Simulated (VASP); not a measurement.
# Bands of InSe along high-symmetry lines, by element

InSe, trigonal, space group R3m (No. 160), with a = 3.963 Å and c = 24.166 Å. Calculated in VASP with the TB-mBJ functional (6 × 6 × 6 k-points). The size of the dots shows how much of each state lies on each element, as shares of the weight projected on atoms.

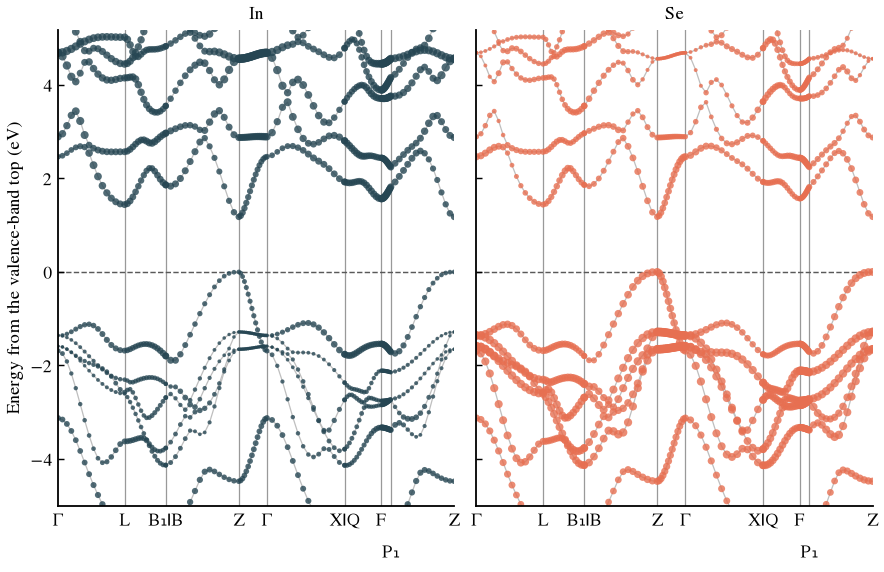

At the valence-band top, at Z, 74 % of the weight lies on Se and 26 % on In. At the conduction-band bottom, at Z, 51 % of the weight lies on In and 49 % on Se. Both band edges lie at Z on this path. The gap is 1.18 eV and direct on this path, to within 0.01 eV. Spin–orbit coupling is left out; with In in the crystal it would split and shift some of these bands, gaps included.

The run (VASP, SCF and bands, TB-mBJ, InSe, 4 atoms, k-mesh 6×6×6, cutoff 400 eV) took 4.5 min on 4 MPI ranks of AMD EPYC 7R43 (Zen 3), shared host.
